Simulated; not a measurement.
**V_Ca in CaO (Fm-3m), charge 0**

How does the lattice of CaO (Fm-3m) respond to V_Ca at charge 0, and which states lie at the filling edge? The model is a cell of 24 host atoms with 1 Ca taken out.

Program: an electronic-structure code. Level of theory: plane-wave PAW DFT, r2SCAN; relaxation and single points of a defect supercell. Results are calculated unless marked as measured.

### Step 1. The starting structure

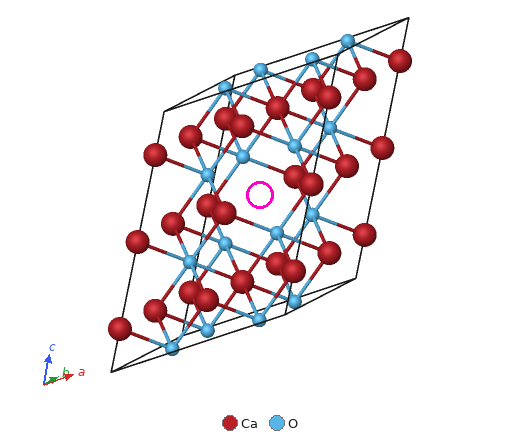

The cell as given, slightly off an axis (calcium red, oxygen blue). A ring marks the centre wherever it is empty. Some periodic images of atoms are drawn too.

The cell holds 23 atoms: 11 Ca and 12 O. Cell: a = 6.782 Å, b = 6.782 Å, c = 10.173 Å, α = 60.0°, β = 60.0°, γ = 60.0°. It derives from CaO (space group Fm-3m). Nearest the centre at fractional (0.500, 0.500, 0.667): O16 at 2.40 Å, O10 at 2.40 Å, O22 at 2.40 Å, O6 at 2.40 Å, O18 at 2.40 Å, O12 at 2.40 Å, Ca9 at 3.39 Å, Ca5 at 3.39 Å.

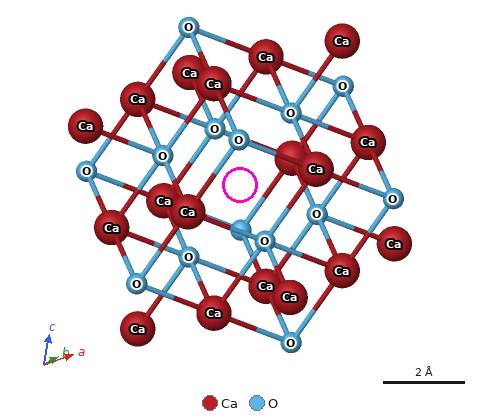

The atoms within 5 Å of the centre. A ring marks the centre wherever it is empty.

As a file:

```xyz
23
Lattice="0.0000 4.7954 4.7954 4.7954 0.0000 4.7954 7.1931 7.1931 0.0000" Properties=species:S:1:pos:R:3 pbc="T T T"
Ca    0.0000    0.0000    0.0000
O     2.3977    2.3977    2.3977
Ca    2.3977    2.3977    0.0000
O     4.7954    4.7954    2.3977
Ca    4.7954    4.7954    0.0000
O     7.1931    7.1931    2.3977
Ca    2.3977    0.0000    2.3977
O     4.7954    2.3977    4.7954
Ca    4.7954    2.3977    2.3977
O     7.1931    4.7954    4.7954
Ca    7.1931    4.7954    2.3977
O     9.5908    7.1931    4.7954
Ca    0.0000    2.3977    2.3977
O     2.3977    4.7954    4.7954
Ca    2.3977    4.7954    2.3977
O     4.7954    7.1931    4.7954
Ca    4.7954    7.1931    2.3977
O     7.1931    9.5908    4.7954
Ca    2.3977    2.3977    4.7954
O     4.7954    4.7954    7.1931
Ca    4.7954    4.7954    4.7954
O     7.1931    7.1931    7.1931
O     9.5908    9.5908    7.1931
```

Known beforehand: the electronic dielectric constant, 3.85, and the static one, 16.67, computed on the host (DFPT, PBEsol, on the r2SCAN cell), and a cell off the functional's own equilibrium shifts the ionic part.

The cell's shortest repeat is 6.8 Å.

Spin is on, and the cell's moment is fixed at 2 μB.

### Step 2. Relaxation, r2SCAN

Random displacements of about 0.05 Å break the site symmetry at the start, so that the relaxation can reach a distorted minimum if there is one. Forces are taken at one point at (¼, ¼, ¼). The moment is locked at 2 μB to get this spin state; other moments, where tried, are runs of their own.

q0_M2.relax/input.yaml

```yaml
crystal:
  lattice:
    - [0.0, 2.39769239, 2.39769239]
    - [2.39769239, 0.0, 2.39769239]
    - [2.39769239, 2.39769239, 0.0]
  atoms:
    - { symbol: Ca, position: [0.0, 0.0, 0.0] }
    - { symbol: O, position: [0.5, 0.5, 0.5] }
  supercell: [2, 2, 3]
  defects: [{ vacancy: 22 }]
basis:
  ecutwfc: 500
  xc_grid: 2
hamiltonian:
  xc: r2scan
  pseudopotentials: { kind: paw, paw: { folder: soft_1 } }
kpoints:
  mp_grid: { grid: [1, 1, 1], shift: [0.25, 0.25, 0.25] }
magnetization:
  spin_polarized: true
  initial_magnetization: 2
  spin_locking: { lock_magnetization: hard }
scf:
  occupations: { method: fixed }
  max_iter: 60
output:
  forces: true
  charged_corrections: { epsilon: 3.85, static_epsilon: 16.67 }
relax:
  f_tol: 0.02
  max_steps: 80
  random_displacement: { amplitude: 0.05, seed: 1065 }
checkpoint:
  write: "../q0_M2.relax.run"
  compress: false
  write_wavefunctions: true
  write_every: 100000
```

The run is started by

```sh
dft run input.yaml --threads 4 --pin off --max-ram 7536MiB --backend cpu --events-out ev --progress --plain --runs-dir out
```

Numbers of over 12 decimals in the logs are rounded to 6 here.

What it wrote:

```text
[... repeated set-up lines and file paths are left out, and long positions are rounded to six places ...]
Warning: This run holds its total moment fixed (magnetization.spin_locking.lock_magnetization: hard) and mixes its density by anderson or broyden (scf.mixing.algorithm, typed or taken by auto). [...]
Engine: dft, x86_64-unknown-linux-gnu
Pseudopotentials: kind: paw
Pseudopotential: Ca, paw, valence charge 10, recommended cutoff 500 eV (meta_gga), soft_1/Ca.paw
Pseudopotential: O, paw, valence charge 6, recommended cutoff 500 eV (meta_gga), soft_1/O.paw
Functional definition: r2SCAN
  parameter k0 = 0.174
  parameter k1 = 0.065
  parameter a1 = 4.9479
  exchange = r2scan_x(k0 = k0, k1 = k1, a1 = a1)
  correlation = r2scan_c
Crystal: 23 atoms, lattice volume = 330.820 Å³
Basis set: ecut = 500 eV, 8407 PW (Γ), exchange–correlation on 100×100×150 points (8 copies of the dense FFT grid, shifted against one another)
Bands: 115, of which v1, the nominal top of the filled ones, is band 91 counted from 1 (90 counted from 0)
Symmetry: 1 space group operations
k-points: 1
Non-local potential: Ca, projectors of the file, l = 0: 3, l = 1: 2, l = 2: 2
Non-local potential: O, projectors of the file, l = 0: 2, l = 1: 2, l = 2: 1
PAW form: soft (Blöchl's): semilocal exchange-correlation on the pseudo side does not see the compensation charge
PAW frozen core: Ca, regenerated for the run's functional (the file was generated under x = pbe(κ = 0.804, μ = 0.219515), c = pbe(β = 0.066725))
PAW frozen core: O, regenerated for the run's functional (the file was generated under x = pbe(κ = 0.804, μ = 0.219515), c = pbe(β = 0.066725))
PAW one-centre angular grid: Ca, 302 points (default); XC on 160 Gauss nodes
PAW one-centre angular grid: O, 302 points (default); XC on 160 Gauss nodes
Initial density: superposition of atomic densities (chi_scale 0.1, normalization cell, long waves kept (reshape's long-wave potential 0.29 eV rms))
Starting moments: Σ|m| = 2 μB on 23 of 23 sites
Initial wavefunctions: pseudopotential atomic-orbital guess
Functional: x = r2scan, c = r2scan; τ floored in thin density (d = 2e-4 eV/Å³)
SCF iter   1: F=—  HF=-26901.900188 eV  |F-HF|=—  |Δ(HF+E_count)|=         —  Δρ=5.77e-2 (↑4.23e-2 ↓5.77e-2)  dr2=3.58e1  dr2_τ=2.18e-1  dr2_m=5.00e-1  M=2.000 μB ∫|m|=2.103 μB  β_m=1.20  ethr=3.10e-3  ⟨swp⟩=8.0  Hψ=992  notcnv=0  defer=40
preconditioner: auto → Resta (q_TF=auto, 2.470 Å⁻¹)  ε∞=3.1  [insulator: Δε(μ)=0.076 eV  Ē_g=17.671 eV  n_scr=84 (ndim 8)  ℏωp=25.8 eV  f_vac=0.003  ε∞_Penn≈3.1]
spin=Collinear: Resta preconditioning applied to the charge; magnetization (m = ρ↑ − ρ↓) channel mixes plain (no charge-response kernel on spin).
SCF iter   2: F=—  HF=-26897.050567 eV  |F-HF|=—  |Δ(HF+E_count)|=    4.85e0  Δρ=2.06e-2 (↑1.98e-2 ↓2.06e-2)  dr2=6.71e0  dr2_τ=1.25e-1  dr2_m=2.84e-2  M=2.000 μB ∫|m|=2.272 μB  β_m=1.20  ethr=3.10e-3  ⟨swp⟩=4.0  Hψ=533  notcnv=0  defer=40  κ⁻¹=1.0e0(r=1)
SCF iter   3: F=—  HF=-26896.553495 eV  |F-HF|=—  |Δ(HF+E_count)|=   4.97e-1  Δρ=2.00e-2 (↑1.28e-2 ↓2.00e-2)  dr2=3.77e0  dr2_τ=4.44e-2  dr2_m=1.97e-1  M=2.000 μB ∫|m|=2.331 μB  β_m=1.20  ethr=3.10e-3  ⟨swp⟩=3.0  Hψ=386  notcnv=0  defer=40  κ⁻¹=1.2e-1(r=2)
SCF iter   4: F=—  HF=-26896.652110 eV  |F-HF|=—  |Δ(HF+E_count)|=   9.86e-2  Δρ=1.03e-2 (↑1.03e-2 ↓1.02e-2)  dr2=1.78e0  dr2_τ=1.45e-2  dr2_m=3.39e-3  M=2.000 μB ∫|m|=2.315 μB  β_m=1.20  ethr=2.07e-3  ⟨swp⟩=2.0  Hψ=233  notcnv=0  defer=43  κ⁻¹=2.7e-2(r=3)
SCF iter   5: F=—  HF=-26897.047292 eV  |F-HF|=—  |Δ(HF+E_count)|=   3.95e-1  Δρ=2.99e-2 (↑5.31e-3 ↓2.99e-2)  dr2=4.62e0  dr2_τ=8.30e-2  dr2_m=6.45e-1  M=2.000 μB ∫|m|=2.438 μB  β_m=1.20  ethr=9.78e-4  ⟨swp⟩=3.5  Hψ=411  notcnv=0  defer=42  κ⁻¹=7.0e-3(r=4)
SCF iter   6: F=—  HF=-26896.919196 eV  |F-HF|=—  |Δ(HF+E_count)|=   1.28e-1  Δρ=1.71e-2 (↑4.02e-3 ↓1.71e-2)  dr2=1.52e0  dr2_τ=2.50e-2  dr2_m=2.04e-1  M=2.000 μB ∫|m|=2.368 μB  β_m=1.20  ethr=9.78e-4  ⟨swp⟩=2.0  Hψ=253  notcnv=0  defer=44  κ⁻¹=6.2e-3(r=5)
SCF iter   7: F=—  HF=-26896.891839 eV  |F-HF|=—  |Δ(HF+E_count)|=   2.74e-2  Δρ=6.41e-3 (↑3.33e-3 ↓6.41e-3)  dr2=3.01e-1  dr2_τ=3.99e-3  dr2_m=2.00e-2  M=2.000 μB ∫|m|=2.343 μB  β_m=1.20  ethr=8.35e-4  ⟨swp⟩=1.5  Hψ=220  notcnv=0  defer=40  κ⁻¹=2.8e-3(r=6)
SCF iter   8: F=—  HF=-26896.922908 eV  |F-HF|=—  |Δ(HF+E_count)|=   3.11e-2  Δρ=1.02e-2 (↑2.17e-3 ↓1.02e-2)  dr2=5.17e-1  dr2_τ=9.74e-3  dr2_m=7.51e-2  M=2.000 μB ∫|m|=2.354 μB  β_m=1.20  ethr=1.65e-4  ⟨swp⟩=2.0  Hψ=250  notcnv=0  defer=44  κ⁻¹=1.1e-3(r=7)
SCF iter   9: F=—  HF=-26896.915608 eV  |F-HF|=—  |Δ(HF+E_count)|=   7.30e-3  Δρ=6.46e-3 (↑1.94e-3 ↓6.46e-3)  dr2=2.21e-1  dr2_τ=3.83e-3  dr2_m=2.66e-2  M=2.000 μB ∫|m|=2.348 μB  β_m=1.20  ethr=1.65e-4  ⟨swp⟩=1.5  Hψ=196  notcnv=0  defer=44  κ⁻¹=3.3e-4(r=8)
SCF iter  10: F=—  HF=-26896.916815 eV  |F-HF|=—  |Δ(HF+E_count)|=   1.21e-3  Δρ=4.22e-3 (↑1.20e-3 ↓4.22e-3)  dr2=1.04e-1  dr2_τ=1.63e-3  dr2_m=1.17e-2  M=2.000 μB ∫|m|=2.346 μB  β_m=1.20  ethr=1.21e-4  ⟨swp⟩=2.0  Hψ=231  notcnv=0  defer=44  κ⁻¹=3.7e-4(r=8)
SCF iter  11: F=—  HF=-26896.919868 eV  |F-HF|=—  |Δ(HF+E_count)|=   3.05e-3  Δρ=5.29e-3 (↑6.30e-4 ↓5.29e-3)  dr2=1.59e-1  dr2_τ=2.28e-3  dr2_m=2.05e-2  M=2.000 μB ∫|m|=2.348 μB  β_m=1.20  ethr=5.73e-5  ⟨swp⟩=2.5  Hψ=227  notcnv=0  defer=44  κ⁻¹=2.4e-4(r=8)
SCF iter  12: F=—  HF=-26896.917377 eV  |F-HF|=—  |Δ(HF+E_count)|=   2.49e-3  Δρ=1.44e-3 (↑3.97e-4 ↓1.44e-3)  dr2=1.15e-2  dr2_τ=2.15e-4  dr2_m=1.45e-3  M=2.000 μB ∫|m|=2.347 μB  β_m=1.20  ethr=5.73e-5  ⟨swp⟩=2.0  Hψ=206  notcnv=0  defer=44  κ⁻¹=2.0e-4(r=8)
SCF iter  13: F=—  HF=-26896.917588 eV  |F-HF|=—  |Δ(HF+E_count)|=   2.12e-4  Δρ=9.17e-4 (↑2.89e-4 ↓9.17e-4)  dr2=4.58e-3  dr2_τ=7.21e-5  dr2_m=6.11e-4  M=2.000 μB ∫|m|=2.346 μB  β_m=1.20  ethr=6.33e-6  ⟨swp⟩=2.0  Hψ=198  notcnv=0  defer=44  κ⁻¹=2.5e-4(r=8)
SCF iter  14: F=—  HF=-26896.917935 eV  |F-HF|=—  |Δ(HF+E_count)|=   3.46e-4  Δρ=6.92e-4 (↑1.89e-4 ↓6.92e-4)  dr2=2.76e-3  dr2_τ=4.57e-5  dr2_m=3.46e-4  M=2.000 μB ∫|m|=2.346 μB  β_m=1.20  ethr=2.51e-6  ⟨swp⟩=1.5  Hψ=240  notcnv=0  defer=43  κ⁻¹=2.1e-4(r=8)
SCF iter  15: F=—  HF=-26896.918011 eV  |F-HF|=—  |Δ(HF+E_count)|=   7.65e-5  Δρ=3.55e-4 (↑1.51e-4 ↓3.55e-4)  dr2=7.64e-4  dr2_τ=1.19e-5  dr2_m=7.07e-5  M=2.000 μB ∫|m|=2.345 μB  β_m=1.20  ethr=1.52e-6  ⟨swp⟩=1.0  Hψ=194  notcnv=0  defer=43  κ⁻¹=2.0e-5(r=8)
SCF iter  16: F=—  HF=-26896.918095 eV  |F-HF|=—  |Δ(HF+E_count)|=   8.42e-5  Δρ=3.36e-4 (↑1.09e-4 ↓3.36e-4)  dr2=5.98e-4  dr2_τ=1.15e-5  dr2_m=7.68e-5  M=2.000 μB ∫|m|=2.346 μB  β_m=1.20  ethr=4.20e-7  ⟨swp⟩=2.0  Hψ=256  notcnv=0  defer=43  κ⁻¹=3.2e-5(r=8)
[...]
SCF iter   8: F=—  HF=-26897.952065 eV  |F-HF|=—  |Δ(HF+E_count)|=   9.33e-6  Δρ=5.85e-5 (↑2.27e-5 ↓5.85e-5)  dr2=2.04e-5  dr2_τ=3.24e-7  dr2_m=1.95e-6  M=2.000 μB ∫|m|=2.378 μB  β_m=1.20  ethr=1.38e-7  ⟨swp⟩=1.0  Hψ=196  notcnv=0  defer=34  κ⁻¹=1.3e-5(r=7)
SCF iter   9: F=—  HF=-26897.952120 eV  |F-HF|=—  |Δ(HF+E_count)|=   5.55e-5  Δρ=2.46e-5 (↑1.03e-5 ↓2.46e-5)  dr2=3.60e-6  dr2_τ=6.27e-8  dr2_m=3.51e-7  M=2.000 μB ∫|m|=2.378 μB  β_m=1.20  ethr=1.12e-8  ⟨swp⟩=2.0  Hψ=242  notcnv=0  defer=34  κ⁻¹=6.7e-6(r=8)
SCF iter  10: F=—  HF=-26897.952121 eV  |F-HF|=—  |Δ(HF+E_count)|=   1.99e-7  Δρ=1.76e-5 (↑6.61e-6 ↓1.76e-5)  dr2=1.79e-6  dr2_τ=2.94e-8  dr2_m=1.84e-7  M=2.000 μB ∫|m|=2.378 μB  β_m=1.20  ethr=1.98e-9  ⟨swp⟩=1.0  Hψ=196  notcnv=0  defer=34  κ⁻¹=2.8e-5(r=8)
SCF iter  11: F=—  HF=-26897.952121 eV  |F-HF|=—  |Δ(HF+E_count)|=   1.44e-7  Δρ=6.34e-6 (↑3.46e-6 ↓6.34e-6)  dr2=2.32e-7  dr2_τ=4.99e-9  dr2_m=2.15e-8  M=2.000 μB ∫|m|=2.378 μB  β_m=1.20  ethr=9.85e-10  ⟨swp⟩=1.5  Hψ=224  notcnv=0  defer=34  κ⁻¹=3.3e-6(r=8)
SCF iter  12: F=—  HF=-26897.952121 eV  |F-HF|=—  |Δ(HF+E_count)|=   2.21e-8  Δρ=3.18e-6 (↑2.36e-6 ↓3.18e-6)  dr2=6.18e-8  dr2_τ=1.66e-9  dr2_m=4.14e-9  M=2.000 μB ∫|m|=2.378 μB  β_m=1.20  ethr=5.49e-11  ⟨swp⟩=3.0  Hψ=509  notcnv=0  κ⁻¹=6.2e-6(r=8)
SCF iter  13: F=-26897.952121 eV  HF=-26897.952121 eV  |F-HF|=2.46e-9  |Δ(HF+E_count)|=   1.90e-8  Δρ=1.23e-6 (↑1.11e-6 ↓1.23e-6)  dr2=8.08e-9  dr2_τ=2.67e-10  dr2_m=2.34e-10  M=2.000 μB ∫|m|=2.378 μB  ethr=3.39e-11  ⟨swp⟩=3.0  Hψ=485  notcnv=0
SCF 4 converged in 13 iterations: F = -26897.952121 eV  dr2 = 8.08e-9
relax step   4: F+E_penalty+E_count = -26897.95212078 eV  Δ(F+E_penalty+E_count) = -2.308e-3 eV  max|allowed force component| = 1.462e-2 eV/Å  Δτ_max = 0.0093 Å  (13 SCF iters, accepted)
NSCF: frozen V_eff on 1 k-points
the band table was solved once a step of the walk had ended and its energy, with any forces and stress, was formed, with the checks that follow a solve (1270 applications of the Hamiltonian). They found nothing against the state; [...]
iter 1 solved again at ethr=4.47e-12 eV; its pass at ethr=3.10e-3 eV (dr2=8.14e-9 eV) is discarded
SCF iter   1: F=—  HF=-26897.952121 eV  |F-HF|=—  |Δ(HF+E_count)|=         —  Δρ=1.23e-6 (↑1.11e-6 ↓1.23e-6)  dr2=8.09e-9  dr2_τ=2.68e-10  dr2_m=2.34e-10  M=2.000 μB ∫|m|=2.378 μB  β_m=1.20  ethr=4.47e-12  ⟨swp⟩=1.0  Hψ=644  notcnv=0
SCF iter   2: F=-26897.952121 eV  HF=-26897.952121 eV  |F-HF|=2.50e-9  |Δ(HF+E_count)|=   1.81e-9  Δρ=8.41e-7 (↑7.97e-7 ↓8.41e-7)  dr2=3.63e-9  dr2_τ=1.39e-10  dr2_m=1.36e-10  M=2.000 μB ∫|m|=2.378 μB  ethr=4.45e-12  ⟨swp⟩=2.0  Hψ=398  notcnv=0
SCF 5 converged in 2 iterations: F = -26897.952121 eV  dr2 = 3.63e-9
NSCF: frozen V_eff on 1 k-points
the band table was solved once a step of the walk had ended and its energy, with any forces and stress, was formed, with the checks that follow a solve (926 applications of the Hamiltonian). They found nothing against the state; [...]
SCF converged after 2 iterations
Stability not checked: this state was not tested for a lower state beside it, because the mixer in use, unlike msr1, does not test its closes by its own steps (another_mixer; see scf.mixing.algorithm and scf.lower_state_search)
Magnetization: 2.0000 μB (92.0000 up, 90.0000 down)
Absolute magnetization: 2.3799 μB (∫|ρ↑−ρ↓|, with the PAW one-centre terms)
Spin contamination: 0.0131 ħ² per cell (⟨S²⟩ above its minimum at these occupations)
Per-site moments (μB) at R_I (Å): [(0.000888398, 0.936600), (0.065650, 0.977078), (0.000851492, 0.935982), [... 20 left out ...]
Free energy (F): -26897.952121 eV
Harris-Foulkes:  -26897.952121 eV  (|F-HF|=2.50e-9)
Internal energy: -26897.952121 eV  (E = F + TS)
E sigma→0 (E₀):  -26897.952121 eV
Fermi energy:    6.352233 (↑ 6.131145, ↓ 6.352233) eV
--- Per-component energies (eV) ---
  E_band       = -1411.960735
  E_kinetic    = 4856.215782
  E_local      = -11131.284612  (includes V_loc(G=0)·N_el)
  E_nonlocal   = 1607.616823
  E_hartree    = 3795.016904
  E_xc         = -2268.197218
  E_vxc        = -3232.445166  (∫ρ·V_xc dr)
  E_paw        = -11556.829839  (= ΣΔE_a)
  E_vpaw       = -1302.228758  (= ΣTr[D̂ρ^β])
  E_aug_tail   = 0.003153  (compensation charges beyond the density's cutoff)
  E_vtau       = 200.128492  (kinetic-family band-sum trace: ∫τ·v_τ [+ j·A + Jᵃ·Aᵃ] dr)
  E_ewald      = -12197.682500
  E_core_change = -2.810614  (= ΣΔE_core)
  E_smearing   = -0.000000  (= −TS)
  E_closure    = 0.000000  (closes the sum)
  Σ components = -26897.952121   (vs F -26897.952121, Δ=0.00e0)
--- Forces (eV/Å), atoms counted from 1 ---
  atom   1  Ca    -0.01043067     0.00522204    -0.00647634
  atom   2  O      0.00026433    -0.00061252    -0.00351292
  atom   3  Ca    -0.00675143    -0.00064923     0.00248027
  atom   4  O     -0.00417675    -0.00566574     0.00876998
  atom   5  Ca     0.00909163     0.00888493     0.00083445
  atom   6  O      0.00066957    -0.00175922     0.00281437
  atom   7  Ca     0.00419400    -0.00949257     0.00003978
  atom   8  O      0.01388214     0.00426038    -0.01019101
  atom   9  Ca     0.00149828     0.01238379     0.00301423
  atom  10  O     -0.00751798    -0.00613377    -0.00005878
  atom  11  Ca    -0.00407358    -0.00621583     0.00040601
  atom  12  O      0.00588339     0.00120275    -0.00252125
  atom  13  Ca    -0.01120090     0.00671074     0.00954874
  atom  14  O      0.00488983     0.00863952     0.00119311
  atom  15  Ca     0.00799334     0.00385705     0.00486185
  atom  16  O     -0.00262214    -0.00860885     0.00572064
  atom  17  Ca    -0.00320581    -0.00525496    -0.00366933
  atom  18  O      0.00351469     0.00212506    -0.00757993
  atom  19  Ca    -0.00040017    -0.00785732     0.00699916
  atom  20  O     -0.00485593     0.00378221    -0.00028571
  atom  21  Ca    -0.00231457    -0.00723732    -0.01468004
  atom  22  O     -0.00540509    -0.00148279     0.00528702
  atom  23  O      0.00777020     0.00732512    -0.00426629
  max |Σ_I F_I| component: 3.42e-3 eV/Å
--- Band table (eV) ---
  k-point 0 ↑: bands = ["-32.5774", "-32.5396", "-32.5272", "-32.5203", [... 107 left out ...] "14.8763", "14.9236", "14.9852", "15.0399"]
  k-point 0 ↓: bands = ["-32.5859", "-32.5481", "-32.5357", "-32.5295", [... 107 left out ...] "14.9339", "14.9381", "15.0030", "15.1117"]
--- Relaxed structure (4 steps of the walk, 4 accepted, 0 SCFs on fresh bases) ---
  F+E_penalty+E_count = -26897.95212078 eV   max|allowed force component| = 1.462e-2 eV/Å
  atoms:
    - { symbol: Ca, position: [-0.006149, -0.007710, 0.010992] }
    - { symbol: O, position: [0.253740, 0.251974, 0.161978] }
    - { symbol: Ca, position: [0.006160, 0.004326, 0.323761] }
    - { symbol: O, position: [0.248520, 0.246590, 0.502620] }
    - { symbol: Ca, position: [0.000161, -0.001843, 0.667027] }
    - { symbol: O, position: [0.232092, 0.230139, 0.848352] }
    - { symbol: Ca, position: [0.008348, 0.501782, -0.007033] }
    - { symbol: O, position: [0.255095, 0.743655, 0.166927] }
    - { symbol: Ca, position: [-0.008095, 0.494686, 0.341557] }
    - { symbol: O, position: [0.232771, 0.765582, 0.488100] }
    - { symbol: Ca, position: [0.000398, 0.498053, 0.667352] }
    - { symbol: O, position: [0.232845, 0.765626, 0.846373] }
    - { symbol: Ca, position: [0.503467, 0.006384, -0.006954] }
    - { symbol: O, position: [0.745368, 0.252986, 0.167134] }
    - { symbol: Ca, position: [0.496343, -0.009828, 0.341617] }
    - { symbol: O, position: [0.767533, 0.230715, 0.488134] }
    - { symbol: Ca, position: [0.500222, -0.001736, 0.667355] }
    - { symbol: O, position: [0.767692, 0.230926, 0.846268] }
    - { symbol: Ca, position: [0.500841, 0.498793, -0.005165] }
    - { symbol: O, position: [0.746328, 0.744764, 0.172601] }
    - { symbol: Ca, position: [0.499668, 0.497683, 0.340007] }
    - { symbol: O, position: [0.767963, 0.766137, 0.486488] }
    - { symbol: O, position: [0.751798, 0.749735, 0.831918] }
```

Elapsed: 35 s, on 4 threads of AMD EPYC 7B13 (Zen 3), shared host; peak memory 1 GiB.

[end of part 1 of 2]

[Logs are printed without paths, hosts, clocks, repeated set-up lines and the standing remarks that a program may print on its own settings, such as how far it seeks lower states.]

[Hosts, paths, dates, database ids (printed as entryN), source tags and the programs' standing remarks are cut or masked in the printed files.]

[A defect's name tells the site on which it was built; relaxed atoms can leave that site.]

[For some hosts the program warned that the k-mesh of the response run may be too coarse for force constants and the static dielectric constant; such warnings are not shown here.]
